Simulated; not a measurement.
# Al5N: band-structure calculation

The run: band-structure calculation of Al5N (P6/mmm, 6 atoms in the cell). Method and program: DFT PBE, scalar-relativistic, plane waves, PAW, spin-polarised.

The structure was made by a generator, so it may or may not be a known phase. Figures and captions count atoms from 1; the log counts them from 0 in places.

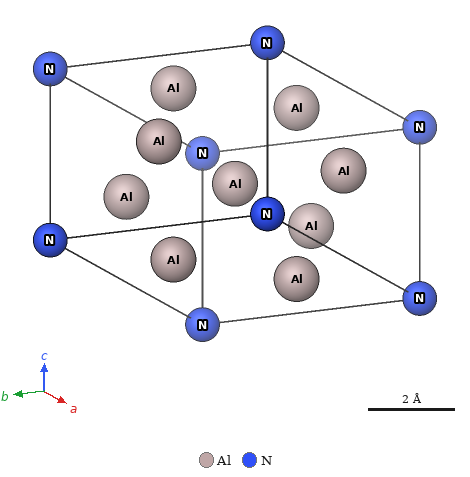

Fig. 1: The structure as given in the input (ball-and-stick view of the cell of the calculation, seen at an oblique angle).

Results in brief:

| quantity | value |
| --- | --- |
| outcome | converged |
| space group (tolerance 0.01 Å) | P6/mmm (191) |
| electrons treated | 20 |
| free energy | −3065.6368 eV |
| Fermi energy | 5.571 eV |
| gap on the k-point mesh | none (metallic) |
| net moment of the cell | 1.73 μB |
| integrated absolute moment | 1.84 μB |
| pressure | 0.00 GPa |
| largest force (length of the vector) | under 0.001 eV/Å |
| hardware | 1 thread of Intel Xeon @ 2.70GHz, 189 GiB of memory available, shared host |
| wall time | 2 min |
| peak memory | 0.64 GiB |

The program warns: the state was not tested for a lower one.

Input:
```yaml
crystal:
  lattice:
    - [5.1938399235, 0.0, 0.0]
    - [-2.5969199618, 4.497997317, 0.0]
    - [0.0, 0.0, 4.6623782128]
  atoms:
    - { symbol: Al, position: [0.0, 0.5, 0.5] }
    - { symbol: Al, position: [0.3333333333, 0.6666666667, 0.0] }
    - { symbol: Al, position: [0.6666666667, 0.3333333333, 0.0] }
    - { symbol: Al, position: [0.5, 0.0, 0.5] }
    - { symbol: Al, position: [0.5, 0.5, 0.5] }
    - { symbol: "N", position: [0.0, 0.0, 0.0], spin: 1.72 }
basis:
  ecutwfc: 420
kpoints:
  mp_grid: { grid: [12, 12, 8] }
  band_path:
    path:
      - [[0.0, 0.0, 0.0], [0.5, 0.0, 0.0], [0.33333333, 0.33333333, 0.0], [0.0, 0.0, 0.0], [0.0, 0.0, 0.5], [0.5, 0.0, 0.5], [0.33333333, 0.33333333, 0.5], [0.0, 0.0, 0.5]]
      - [[0.5, 0.0, 0.5], [0.5, 0.0, 0.0]]
      - [[0.33333333, 0.33333333, 0.5], [0.33333333, 0.33333333, 0.0]]
    npoints: 14
hamiltonian:
  xc: pbe
scf:
  occupations: { method: gaussian, width: 0.1 }
  n_extra_bands: 15
output:
  forces: true
  stress: true
  eigenvalues: true
  populations: true
  dos: { projected: true, de: 0.02, nscf_kmesh: { grid: [15, 15, 10] } }
  bader: true
  write_density: true
  write_potential: true
  elf: true
  volumetric_format: npy
magnetization:
  spin_polarized: true
checkpoint:
  read: start.run
  write: ck
  compress: false
  write_wavefunctions: false
  write_every: 100000
```

Launched with:
```bash
dft run input.yaml --threads 1 --pin off --max-ram 2560MiB --backend cpu --events-out ev --progress --plain --runs-dir out
```

Output:
```
Warning: checkpoint.read: spin seed differs: saved c111ffefbf7d…, current 63fba3a1819a…; the loaded state replaces the seed-built initial guess (but the starting_ns of a DFT+U solve that opens without the state's occupation matrices), so the run may converge into the producing seed's basin, or, where the symmetry group that follows from this deck's starting moments and starting_ns does not hold the saved magnetisation, lose that magnetisation at its first build. Where atoms have moved since the state was saved, this difference can also decide whether moments are moved with them. A self-consistent run of this deck without the state starts from its starting moments and, under a DFT+U term, its starting_ns
scf.n_extra_bands = 15 over 10 filled bands (N_el = 20.0): the run solves 25 bands
Engine: dft, x86_64-unknown-linux-gnu
Pseudopotentials: kind: paw
Pseudopotential: Al, paw, valence charge 3, recommended cutoff 420 eV (normal), Al.paw
Pseudopotential: N, paw, valence charge 5, recommended cutoff 420 eV (normal), N.paw
Functional definition: PBE
  parameter kappa = 0.804
  parameter beta = 0.06672455060314922
  exchange = pbe_x(kappa = kappa, mu = beta*pi^2/3)
  correlation = pbe_c(beta = beta)
Crystal: 6 atoms, lattice volume = 108.922 Å³
Basis set: ecut = 420 eV, 2121 PW (Γ), exchange–correlation on 72×72×64 points (8 copies of the dense FFT grid, shifted against one another)
Bands: 25, of which v1, the nominal top of the filled ones, is band 10 counted from 1 (9 counted from 0)
Symmetry: 24 space group operations
Space group: P6/mmm (ITA 191), of the structure as read, at distance tolerance 4.8e-5 Å
Magnetic group: BNS 191.233 (UNI 1463), of the structure as read, at distance tolerance 4.8e-5 Å
k-points: 95 of 1152
Non-local potential: Al, projectors of the file, l = 0: 2, l = 1: 2, l = 2: 1
Non-local potential: N, projectors of the file, l = 0: 2, l = 1: 2, l = 2: 1
PAW form: soft (Blöchl's): semilocal exchange-correlation on the pseudo side does not see the compensation charge
PAW one-centre angular grid: Al, 110 points (default); XC on 64 Gauss nodes
PAW one-centre angular grid: N, 110 points (default); XC on 64 Gauss nodes
Initial density: read from a saved state, or passed on in memory by an earlier SCF of this step, an earlier step, the calling program or the single point that the run made first
Stability of the state it starts from, as read at its close in the collinear treatment: not read negative (Ritz values of 1 − χ₀K, real part plus size of imaginary part, from 0.67 to 1.1, by its mixing steps under the symmetry group of the SCF that read it); its run was given moments
Starting moments: Σ|m| = 1.72 μB on 1 of 6 sites; this step starts from the density that it was given
Initial wavefunctions: pseudopotential atomic-orbital guess
Functional: x = pbe(κ = 0.804, μ = 0.2195149727645171), c = pbe(β = 0.06672455060314922)
iter 1 solved again at ethr=1.96e-6 eV; its pass at ethr=3.10e-3 eV (dr2=3.91e-4 eV) is discarded
SCF iter   1: F=—  HF=-3065.636827 eV  |F-HF|=—  |Δ(HF+E_count)|=         —  Δρ=6.62e-7 (↑3.26e-7 ↓6.62e-7)  dr2=1.02e-9  dr2_m=4.15e-11  M=1.732 μB ∫|m|=1.836 μB  β_m=0.30  ethr=1.96e-6  ⟨swp⟩=2.5  Hψ=38187  notcnv=0
eigensolver tolerance schedule: the retry pair's looser diagonalisation over-reported the residual by 385129.89 of it (diagonalisation noise at an unbounded share of the residual, at the tolerance the schedule requests for it); recorded, not acted on — ethr = c·dr2/N_el stays at c = 1.0e-1
preconditioner: auto → Kerker (q_TF=auto, 2.057 Å⁻¹)  [metal: Δε(μ)=0.009 eV  Ē_g=9.685 eV  σ=0.100 eV  W_gap=0.05  n_scr=20 (ndim 8)  ℏωp=15.9 eV  f_vac=0.000  D(μ)=3.32/eV (n_scr^D=20)]
spin=Collinear: Kerker preconditioning applied to the charge; magnetization (m = ρ↑ − ρ↓) channel mixes plain (no charge-response kernel on spin).
SCF iter   2: F=—  HF=-3065.636828 eV  |F-HF|=—  |Δ(HF+E_count)|=   5.75e-7  Δρ=5.21e-7 (↑5.21e-7 ↓2.59e-7)  dr2=7.28e-10  dr2_m=2.00e-11  M=1.732 μB ∫|m|=1.836 μB  β_m=0.24  ethr=5.08e-12  ⟨swp⟩=12.2  Hψ=30508  notcnv=0
SCF iter   3: F=-3065.636828 eV  HF=-3065.636828 eV  |F-HF|=1.04e-10  |Δ(HF+E_count)|=  6.96e-11  Δρ=3.31e-7 (↑3.31e-7 ↓1.19e-7)  dr2=1.71e-10  dr2_m=1.72e-11  M=1.732 μB ∫|m|=1.836 μB  ethr=3.64e-12  ⟨swp⟩=4.0  Hψ=15783  notcnv=0
SCF 1 converged in 3 iterations: F = -3065.636828 eV  dr2 = 1.71e-10
  greatest PAW one-centre occupation: 0.853 electrons in one spin orbital (limit 2), on the N atom at site 5 (counted from 0), in its partial waves of l = 0
NSCF: frozen V_eff on 129 k-points
NSCF: frozen V_eff on 162 k-points
SCF converged after 3 iterations
Magnetization: 1.7318 μB (10.8659 up, 9.1341 down)
Absolute magnetization: 1.8366 μB (∫|ρ↑−ρ↓|, with the PAW one-centre terms)
Spin contamination: 0.1848 ħ² per cell (⟨S²⟩ above its minimum at these occupations)
Per-site moments (μB) at R_I (Å): [(0.023348548052440573, 1.0712294842289214), (0.011818664807360293, 1.1433351439641324), (0.011818664807360149, 1.1433351439641324), (0.023348548052440576, 1.0712294842289214), (0.023348548052440576, 1.0712294842289214), (1.5605612345699582, 1.2369492621668632)]
Free energy (F): -3065.636828 eV
Harris-Foulkes:  -3065.636828 eV  (|F-HF|=1.04e-10)
Internal energy: -3065.620213 eV  (E = F + TS)
E sigma→0 (E₀):  -3065.628521 eV
Entropy (-TS):   -0.016615 eV (-2.769 meV/atom)
Fermi energy:    5.571237 eV
--- Per-component energies (eV) ---
  E_band       = 20.615232
  E_kinetic    = 228.625660
  E_local      = -229.835990  (includes V_loc(G=0)·N_el)
  E_nonlocal   = 101.253872
  E_hartree    = 84.759170
  E_xc         = -252.532180
  E_vxc        = -212.641518  (∫ρ·V_xc dr)
  E_paw        = -2462.928918  (= ΣΔE_a)
  E_vpaw       = -36.305353  (= ΣTr[D̂ρ^β])
  E_aug_tail   = 0.000068  (compensation charges beyond the density's cutoff)
  E_ewald      = -534.961896
  E_smearing   = -0.016615  (= −TS)
  E_closure    = 0.000000  (closes the sum)
  Σ components = -3065.636828   (vs F -3065.636828, Δ=0.00e0)
--- Forces (eV/Å), atoms counted from 1 ---
  atom   1  Al    -0.00000000     0.00000000     0.00000000
  atom   2  Al    -0.00000000    -0.00000000     0.00000000
  atom   3  Al     0.00000000     0.00000000     0.00000000
  atom   4  Al     0.00000000    -0.00000000     0.00000000
  atom   5  Al    -0.00000000     0.00000000     0.00000000
  atom   6  N      0.00000000     0.00000000     0.00000000
  max |Σ_I F_I| component: 1.16e-18 eV/Å
--- Stress (GPa, compression-positive) ---
       -0.012561       0.000000       0.000000
        0.000000      -0.012561       0.000000
        0.000000       0.000000       0.014263
  P = ⅓ Tr σ = -0.0036 GPa (-0.036 kbar)
--- Band table (eV; the first three rows and the last of 190) ---
  k-point 0 ↑: bands = ["-7.9455", "-3.9336", "0.6113", "1.5942", "2.4384", "2.4384", "2.4877", "2.4877", "3.0541", "4.2932", "6.0503", "6.0503", "6.6973", "8.3447", "8.3447", "8.6238", "9.0625", "9.3444", "9.3444", "11.4954", "11.4954", "12.6591", "12.6591", "17.1176", "17.1176"]
  k-point 1 ↑: bands = ["-7.9329", "-3.8717", "0.6899", "0.8211", "2.4918", "2.4918", "2.5895", "2.5895", "3.5999", "4.6596", "5.9324", "5.9324", "5.9567", "7.3161", "7.3161", "9.2166", "9.5609", "10.5319", "10.5319", "10.9821", "10.9821", "13.5184", "13.5184", "17.1834", "17.1834"]
  k-point 2 ↑: bands = ["-7.9023", "-3.6945", "-0.2263", "0.9096", "2.6348", "2.6348", "2.8942", "2.8942", "3.6719", "4.8920", "5.6334", "5.6334", "6.0794", "6.0794", "6.1057", "9.6006", "10.4414", "10.4414", "11.2246", "12.2352", "12.2352", "15.0435", "15.0435", "15.1555", "16.9077"]
  k-point 94 ↓: bands = ["-5.4539", "-1.5892", "-1.5892", "-0.5194", "-0.5194", "1.4645", "3.8359", "5.6172", "5.6172", "6.0953", "6.0953", "6.6711", "9.3675", "9.3675", "9.6480", "11.1407", "11.3184", "11.3184", "11.4492", "12.0424", "12.0424", "12.9150", "13.4891", "13.4891", "14.9005"]
--- Löwdin populations: 6 sites ---
  site symbol       q [e]    m [muB]
     0     Al      2.9116     0.0221
     1     Al      2.7787    -0.0233
     2     Al      2.7787    -0.0233
     3     Al      2.9116     0.0221
     4     Al      2.9116     0.0221
     5      N      5.4319     1.7092
  spilling = 0.013787 (of n_electrons = 20.000000)
--- Bader charges: 6 sites ---
  site symbol  charge [e]  shift [e]    m [muB]
     0     Al     -0.0060     0.0001     0.0338
     1     Al      0.3533     0.0002     0.0107
     2     Al      0.3533     0.0002     0.0107
     3     Al     -0.0060     0.0001     0.0338
     4     Al     -0.0060     0.0001     0.0338
     5      N     -0.6886     0.0000     1.6088
  estimated error of the sums over rays = 2.8e-4 e
```

File bader_charges.tsv:
```
# site	symbol	x_ang	y_ang	z_ang	partial_charge_e	electrons	volume_ang3	relative_density_drop	shared_charge_e	partial_wave_shift_e	spin_moment_mub
# quadrature_error_electrons = 2.8e-4
0	Al	-1.2985	2.2490	2.3312	-0.00598	13.00598	19.05	-	-0.00598	0.00012	0.03384
1	Al	0.0000	2.9987	0.0000	0.35328	12.64672	16.87	-	0.35328	0.00018	0.01070
2	Al	2.5969	1.4993	0.0000	0.35327	12.64673	16.87	-	0.35327	0.00018	0.01070
3	Al	2.5969	0.0000	2.3312	-0.00598	13.00598	19.05	-	-0.00598	0.00012	0.03384
4	Al	1.2985	2.2490	2.3312	-0.00598	13.00598	19.05	-	-0.00598	0.00012	0.03384
5	N	0.0000	0.0000	0.0000	-0.68861	7.68861	18.03	-	-0.68861	0.00000	1.60885
```

File populations.tsv:
```
# site	symbol	l	j	q_up	q_dn
# orbitals = lowdin
# n_electrons = 20.000000
# spilling = 0.013787
0	Al	0_3S	-	0.459542	0.438323
0	Al	1_3P	-	1.007314	1.006458
1	Al	0_3S	-	0.469700	0.465342
1	Al	1_3P	-	0.908018	0.935689
2	Al	0_3S	-	0.469700	0.465342
2	Al	1_3P	-	0.908018	0.935689
3	Al	0_3S	-	0.459542	0.438323
3	Al	1_3P	-	1.007314	1.006458
4	Al	0_3S	-	0.459542	0.438323
4	Al	1_3P	-	1.007314	1.006458
5	N	0_2S	-	0.966160	0.951950
5	N	1_2P	-	2.604375	0.909373
```

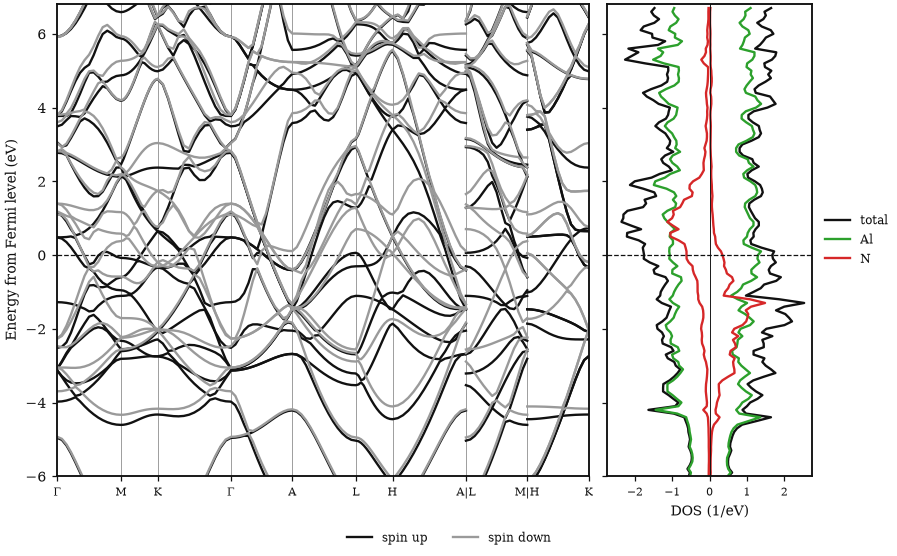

Fig. 2: Band structure along Γ–M–K–Γ–A–L–H–A|L–M|H–K and density of states (projected on Löwdin-orthogonalised atomic shells), with energies from the Fermi level. Bands cross the Fermi level: a metal at this level of theory.

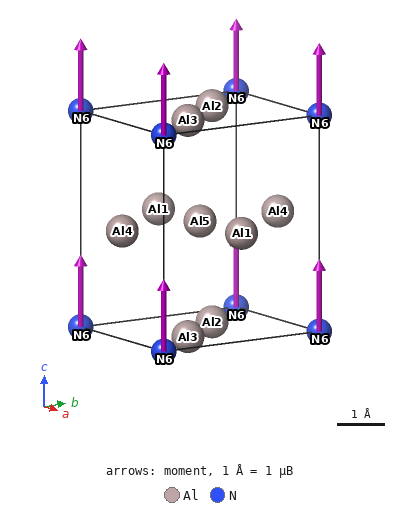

Fig. 3: Magnetic moments of the sites as pink arrows (ball-and-stick view of the cell of the calculation, seen slightly off an axis; atoms are numbered from 1 in the order of the input); small moments hardly show. The run is collinear, so the axis drawn is arbitrary. Site moments: N6 (1.56 μB). They are counted near the atoms and needn't add up to the moment of the cell.

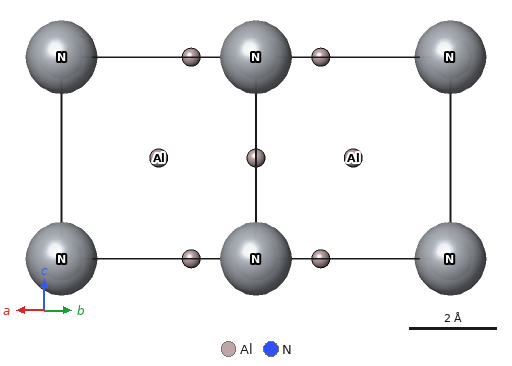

Fig. 4: Isosurface of the electron localisation function at 0.8 (grey), seen along [110]. Only the valence region is drawn (cores and ρ < 0.01 e/Å³ removed). Sticks mark near contacts. The outline is the cell set on symmetry axes. Core electrons are frozen (PAW), so the fields are smoothed inside the atomic spheres.

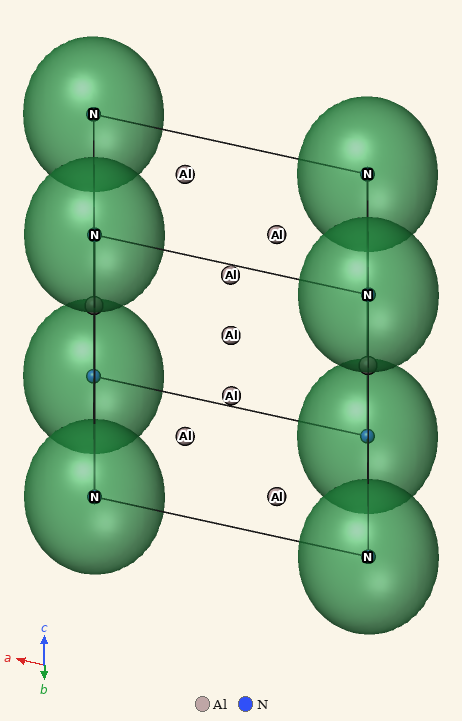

Fig. 5: Isosurfaces of the spin density (up minus down) at +0.03 (green) and −0.03 e/Å³ (red), seen at an oblique angle. Sticks mark near contacts. The outline is the cell set on symmetry axes. The cell of the calculation (6 atoms) carries 1.7 μB net. Only one sign reaches the isovalue.
